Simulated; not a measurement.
**Run report: C$_{2}$H$_{6}$GeTe, molecular dynamics (part 1 of 2)**

C$_{2}$H$_{6}$GeTe, computed with RKS BLYP-d3bjatm/def2-SVP.

The geometry comes from this level: PBE0-D4/def2-TZVP.

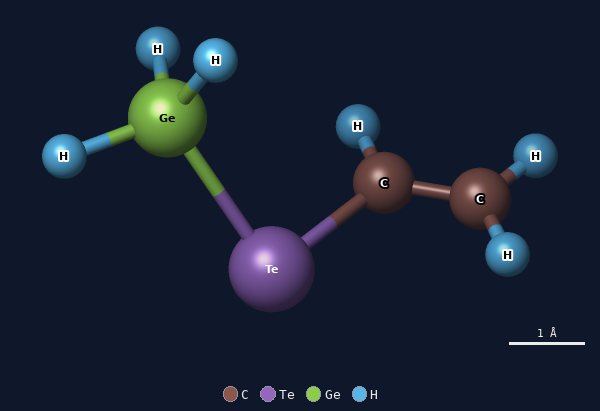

**Figure 1.** The starting structure (ball-and-stick view, seen at a tilt). Sticks mark near contacts. Bond lengths as drawn: C–C 1.32 Å, C–H 1.08 to 1.09 Å, C–Te 2.10 Å, Ge–H 1.54 Å and Ge–Te 2.55 Å.

## Key numbers

```csv
quantity,value
outcome,finished
mean temperature over the second half,189 K
trajectory,"20 steps, 20 fs"
ensemble,nve
temperature in the input,300 K
time step,1 fs
potential energy (last step),−65972.8996 eV
mean-field energy (last step),−65972.3482 eV
dispersion energy (last step),−0.5513 eV
SCF solution under orbital rotations (last step),stable
largest force (length of the vector) (last step),1.873 eV/Å
dipole moment (last step),0.66 D
hardware,"4 threads of Arm Neoverse V2, 23 GiB of memory available, shared host"
wall time,27 s (CPU time 1.7 min)
peak memory,0.45 GiB
```

So short a trajectory is not equilibrated.

## Input file
```yaml
crystal:
  periodic: [false, false, false]
  atoms:
    - {symbol: C, position_ang: [-0.936543, -1.676873, -1.378240]}
    - {symbol: C, position_ang: [-0.053290, -1.114440, -0.567341]}
    - {symbol: Te, position_ang: [1.051693, 0.600267, -1.077111]}
    - {symbol: Ge, position_ang: [0.659832, 1.721679, 1.183361]}
    - {symbol: H, position_ang: [-1.201734, -1.247029, -2.337994]}
    - {symbol: H, position_ang: [-1.429475, -2.604266, -1.101058]}
    - {symbol: H, position_ang: [0.195557, -1.558899, 0.391308]}
    - {symbol: H, position_ang: [0.961629, 0.705868, 2.297589]}
    - {symbol: H, position_ang: [-0.790479, 2.211302, 1.318675]}
    - {symbol: H, position_ang: [1.626010, 2.911190, 1.273909]}
basis:
  gaussian: {orbitals: def2-SVP}
hamiltonian: {xc: {name: BLYP}, dispersion: d3bjatm}
md: {timestep: 1 fs, n_steps: 20, ensemble: nve, temperature: 300, initial_velocities: maxwell_boltzmann, seed: 865}
```

Launch command:
```bash
dft run in.yaml --threads 4 --pin off --events-out ev --progress --plain --max-ram 10444MiB
```

## What the program printed
```
Functional definition: BLYP
  name "BLYP"
  cite "Becke, Phys. Rev. A 38, 3098 (1988) doi:10.1103/PhysRevA.38.3098"
  cite "Lee, Yang & Parr, Phys. Rev. B 37, 785 (1988) doi:10.1103/PhysRevB.37.785"
  parameter beta = 0.0042
  parameter a = 0.04918
  parameter b = 0.132
  parameter c = 0.2533
  parameter d = 0.349
  exchange = b88_x(beta = beta)
  correlation = lyp_c(a = a, b = b, c = c, d = d)
1335 factors; their error is unknown
mean field evaluation 1: about -65956.2859 eV, gradient 7.7e1 eV
mean field evaluation 2: about -65830.7852 eV, gradient 1.9e2 eV
mean field evaluation 4: about -65969.9444 eV, gradient 2.8e1 eV
mean field evaluation 8: about -65972.4976 eV, gradient 2.2e-1 eV
mean field evaluation 16: about -65972.4386 eV, gradient 5.7e-4 eV
mean field -65972.43860877 eV, -2424.4424011473 hartree, gradient 4.1e-5 eV, S^2 0.000000; 0 other end points of the search recorded, 0 dependent functions left out
the calculation of the forces begins
reference -65972.43896933 eV, -2424.4424143977 hartree; 37, 37 occupied and 79, 79 virtual orbitals, 1335 factors
md step     0: t =     0.00 fs  T =   300.0 K  F+E_penalty+E_count = -65973.00227369 eV  E_kin = 0.310224 eV  conserved = -65972.69204969 eV  (28 SCF iters)
these checks for a lower state are left out or cut short: starts, cluster_reference, orbital_swaps, neighbouring_geometries, increment
1335 factors; their error is unknown
mean field -65972.37871581 eV, -2424.4402001217 hartree, gradient 1.3e-5 eV, S^2 0.000000; 0 other end points of the search recorded, 0 dependent functions left out
[... from here on the field's lines of each further geometry are left out, up to the last ...]
md step     1: t =     1.00 fs  T =   247.6 K  F+E_penalty+E_count = -65972.94360756 eV  E_kin = 0.256035 eV  conserved = -65972.68757254 eV  (30 SCF iters, 3 dispersion substeps)
md step     2: t =     2.00 fs  T =   204.9 K  F+E_penalty+E_count = -65972.89639038 eV  E_kin = 0.211932 eV  conserved = -65972.68445833 eV  (30 SCF iters, 3 dispersion substeps)
md step     3: t =     3.00 fs  T =   209.8 K  F+E_penalty+E_count = -65972.90430978 eV  E_kin = 0.216918 eV  conserved = -65972.68739199 eV  (30 SCF iters, 3 dispersion substeps)
md step     4: t =     4.00 fs  T =   229.3 K  F+E_penalty+E_count = -65972.92794558 eV  E_kin = 0.237154 eV  conserved = -65972.69079189 eV  (30 SCF iters, 3 dispersion substeps)
md step     5: t =     5.00 fs  T =   219.4 K  F+E_penalty+E_count = -65972.91703981 eV  E_kin = 0.226850 eV  conserved = -65972.69018985 eV  (30 SCF iters, 3 dispersion substeps)
md step     6: t =     6.00 fs  T =   182.9 K  F+E_penalty+E_count = -65972.87669139 eV  E_kin = 0.189114 eV  conserved = -65972.68757736 eV  (30 SCF iters, 3 dispersion substeps)
md step     7: t =     7.00 fs  T =   153.5 K  F+E_penalty+E_count = -65972.84454970 eV  E_kin = 0.158709 eV  conserved = -65972.68584094 eV  (31 SCF iters, 3 dispersion substeps)
md step     8: t =     8.00 fs  T =   155.4 K  F+E_penalty+E_count = -65972.84692125 eV  E_kin = 0.160741 eV  conserved = -65972.68617990 eV  (30 SCF iters, 3 dispersion substeps)
md step     9: t =     9.00 fs  T =   183.5 K  F+E_penalty+E_count = -65972.87817757 eV  E_kin = 0.189798 eV  conserved = -65972.68837922 eV  (31 SCF iters, 3 dispersion substeps)
md step    10: t =    10.00 fs  T =   207.0 K  F+E_penalty+E_count = -65972.90475117 eV  E_kin = 0.214018 eV  conserved = -65972.69073290 eV  (31 SCF iters, 3 dispersion substeps)
md step    11: t =    11.00 fs  T =   196.9 K  F+E_penalty+E_count = -65972.89383774 eV  E_kin = 0.203656 eV  conserved = -65972.69018172 eV  (31 SCF iters, 3 dispersion substeps)
md step    12: t =    12.00 fs  T =   165.8 K  F+E_penalty+E_count = -65972.85764965 eV  E_kin = 0.171418 eV  conserved = -65972.68623194 eV  (30 SCF iters, 3 dispersion substeps)
md step    13: t =    13.00 fs  T =   162.9 K  F+E_penalty+E_count = -65972.85334227 eV  E_kin = 0.168466 eV  conserved = -65972.68487624 eV  (31 SCF iters, 3 dispersion substeps)
md step    14: t =    14.00 fs  T =   203.0 K  F+E_penalty+E_count = -65972.89894178 eV  E_kin = 0.209968 eV  conserved = -65972.68897380 eV  (31 SCF iters, 3 dispersion substeps)
md step    15: t =    15.00 fs  T =   236.9 K  F+E_penalty+E_count = -65972.93695440 eV  E_kin = 0.244929 eV  conserved = -65972.69202561 eV  (31 SCF iters, 3 dispersion substeps)
md step    16: t =    16.00 fs  T =   222.7 K  F+E_penalty+E_count = -65972.92082016 eV  E_kin = 0.230316 eV  conserved = -65972.69050376 eV  (31 SCF iters, 3 dispersion substeps)
md step    17: t =    17.00 fs  T =   176.5 K  F+E_penalty+E_count = -65972.86960779 eV  E_kin = 0.182489 eV  conserved = -65972.68711893 eV  (31 SCF iters, 3 dispersion substeps)
md step    18: t =    18.00 fs  T =   143.8 K  F+E_penalty+E_count = -65972.83362508 eV  E_kin = 0.148653 eV  conserved = -65972.68497246 eV  (31 SCF iters, 3 dispersion substeps)
md step    19: t =    19.00 fs  T =   155.2 K  F+E_penalty+E_count = -65972.84599033 eV  E_kin = 0.160539 eV  conserved = -65972.68545094 eV  (31 SCF iters, 3 dispersion substeps)
the calculation of the forces begins
reference -65972.34821569 eV, -2424.4390792628 hartree; 37, 37 occupied and 79, 79 virtual orbitals, 1335 factors
1335 factors; their error is unknown
mean field evaluation 192: about -65972.4075 eV, gradient 1.9e-1 eV
mean field -65972.34785349 eV, -2424.4390659521 hartree, gradient 1.7e-5 eV, S^2 0.000000; 1 other end points of the search recorded, 0 dependent functions left out
the calculation of the forces begins
reference -65972.34821569 eV, -2424.4390792629 hartree; 37, 37 occupied and 79, 79 virtual orbitals, 1335 factors
md step    20: t =    20.00 fs  T =   203.9 K  F+E_penalty+E_count = -65972.89919947 eV  E_kin = 0.210875 eV  conserved = -65972.68832398 eV  (30 SCF iters, 3 dispersion substeps)
```

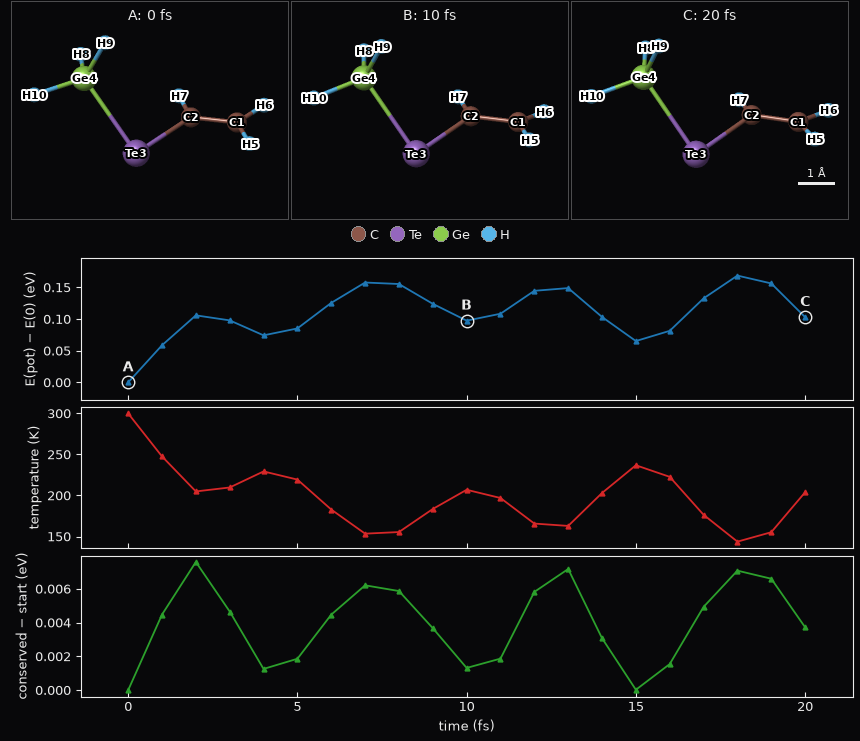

**Figure 2.** Frames of the molecular dynamics (ball-and-stick, seen at a tilt) above the curves, on which the letters mark them. The trajectory kept here has 21 frames over 20 fs. The temperature starts at 300 K, ranges from 144 to 300 K and averages 189 K over the second half. The potential energy ends 0.103 eV above its first value. The conserved quantity stays within 0.0076 eV. After an unweighted best fit of the last frame on the first, the root-mean-square displacement is 0.17 Å.

```
Total energy: -65972.89956168 eV, -2424.4593408542 hartree
Atom 0 at    -0.959422    -1.731711    -1.362813 Å, force    -1.285293    -1.098563    -0.806021 eV/Å
Atom 1 at    -0.105840    -1.136667    -0.518318 Å, force     0.457504     0.008788    -0.735264 eV/Å
Atom 2 at     1.063803     0.604642    -1.100573 Å, force    -0.312675    -0.115010     0.228924 eV/Å
Atom 3 at     0.651373     1.729332     1.214970 Å, force     0.185839     1.055559    -0.813810 eV/Å
Atom 4 at    -1.395095    -1.307263    -2.310411 Å, force     0.617610     0.154985     0.622840 eV/Å
Atom 5 at    -1.371185    -2.787207    -1.214371 Å, force     0.483590     0.969524     0.338579 eV/Å
Atom 6 at     0.304117    -1.656824     0.350058 Å, force    -0.047839    -0.102191     0.352154 eV/Å
Atom 7 at     0.702997     0.741096     2.331109 Å, force     0.066553    -0.812947     0.748941 eV/Å
Atom 8 at    -0.713753     2.470540     1.248259 Å, force    -0.020704     0.000642    -0.002213 eV/Å
Atom 9 at     1.809741     2.770876     1.362295 Å, force    -0.144585    -0.060786     0.065870 eV/Å
Dipole moment:    -0.052340    -0.106623     0.068686 e Å
```

## Trajectory as extended XYZ (Å, eV, eV/Å), 21 frames, from step=0 to step=20
```
10
Properties=species:S:1:pos:R:3:forces:R:3 step=0 time_fs=0.0 energy=-65973.00227 temperature=300.0
C    -0.9365   -1.6769   -1.3782   -0.4587  -0.3075  -0.3976
C    -0.0533   -1.1144   -0.5673    0.2780   0.1208   0.4396
Te    1.0517    0.6003   -1.0771    0.5568   0.4509  -0.6801
Ge    0.6598    1.7217    1.1834   -0.0311   0.0862   0.1938
H    -1.2017   -1.2470   -2.3380   -0.1629   0.2145  -0.5225
H    -1.4295   -2.6043   -1.1011   -0.2639  -0.5049   0.1322
H     0.1956   -1.5589    0.3913    0.1335  -0.2202   0.5225
H     0.9616    0.7059    2.2976    0.0457  -0.1731   0.2240
H    -0.7905    2.2113    1.3187   -0.2715   0.1025   0.0541
H     1.6260    2.9112    1.2739    0.1742   0.2308   0.0340
10
Properties=species:S:1:pos:R:3:forces:R:3 step=1 time_fs=1.0 energy=-65972.94361 temperature=247.6
C    -0.9390   -1.6801   -1.3771    0.2260   0.2991  -0.0057
C    -0.0571   -1.1134   -0.5681    0.3629   0.1627   0.5546
Te    1.0521    0.6002   -1.0780    0.5034   0.4414  -0.6482
Ge    0.6594    1.7213    1.1852   -0.0839   0.4564  -0.1640
H    -1.1994   -1.2325   -2.3081   -0.4031   0.4136  -1.1889
H    -1.3849   -2.6028   -1.1058   -0.7695  -1.3384   0.3185
H     0.1966   -1.5564    0.3911    0.1534  -0.2316   0.4785
H     0.9479    0.7154    2.2783    0.1141  -0.4352   0.5343
H    -0.7858    2.2361    1.3027   -0.2425   0.0720   0.0680
H     1.6332    2.9116    1.2635    0.1392   0.1600   0.0528
10
Properties=species:S:1:pos:R:3:forces:R:3 step=2 time_fs=2.0 energy=-65972.89639 temperature=204.9
C    -0.9413   -1.6830   -1.3760    0.5252   0.6017   0.1450
C    -0.0607   -1.1122   -0.5684    0.4657   0.1238   0.7935
Te    1.0526    0.6003   -1.0790    0.4521   0.4343  -0.6135
Ge    0.6590    1.7210    1.1869   -0.1391   0.8123  -0.4590
H    -1.2009   -1.2140   -2.2895   -0.5276   0.4248  -1.4257
H    -1.3477   -2.6141   -1.1075   -0.9824  -1.6696   0.3426
H     0.1992   -1.5562    0.3955    0.1302  -0.1751   0.2838
H     0.9354    0.7208    2.2642    0.1613  -0.6402   0.7794
H    -0.7835    2.2617    1.2874   -0.1688   0.0233   0.0810
H     1.6418    2.9135    1.2537    0.0832   0.0648   0.0729
10
Properties=species:S:1:pos:R:3:forces:R:3 step=3 time_fs=3.0 energy=-65972.90431 temperature=209.8
C    -0.9431   -1.6855   -1.3748    0.3445   0.4208   0.0041
C    -0.0638   -1.1109   -0.5680    0.5699   0.0352   1.0783
Te    1.0531    0.6003   -1.0800    0.4046   0.4288  -0.5759
Ge    0.6586    1.7209    1.1887   -0.1772   1.0717  -0.6289
H    -1.2075   -1.1915   -2.2847   -0.4906   0.1662  -1.1276
H    -1.3199   -2.6415   -1.1059   -0.8556  -1.2362   0.1501
H     0.2030   -1.5577    0.4025    0.0806  -0.0823   0.0157
H     0.9243    0.7201    2.2575    0.1724  -0.7253   0.8933
H    -0.7827    2.2874    1.2728   -0.0672  -0.0395   0.0956
H     1.6511    2.9160    1.2445    0.0187  -0.0394   0.0954
10
Properties=species:S:1:pos:R:3:forces:R:3 step=4 time_fs=4.0 energy=-65972.92795 temperature=229.3
C    -0.9447   -1.6877   -1.3735   -0.0822  -0.0521  -0.3075
C    -0.0666   -1.1095   -0.5668    0.6345  -0.0747   1.2975
Te    1.0537    0.6004   -1.0810    0.3601   0.4222  -0.5354
Ge    0.6582    1.7208    1.1903   -0.1855   1.1792  -0.6416
H    -1.2187   -1.1673   -2.2906   -0.3344  -0.2688  -0.5024
H    -1.3002   -2.6806   -1.1028   -0.5629  -0.3090  -0.1540
H     0.2076   -1.5599    0.4098    0.0280   0.0072  -0.2323
H     0.9149    0.7124    2.2594    0.1427  -0.6575   0.8426
H    -0.7826    2.3128    1.2592    0.0419  -0.1095   0.1128
H     1.6607    2.9182    1.2363   -0.0422  -0.1370   0.1203
```
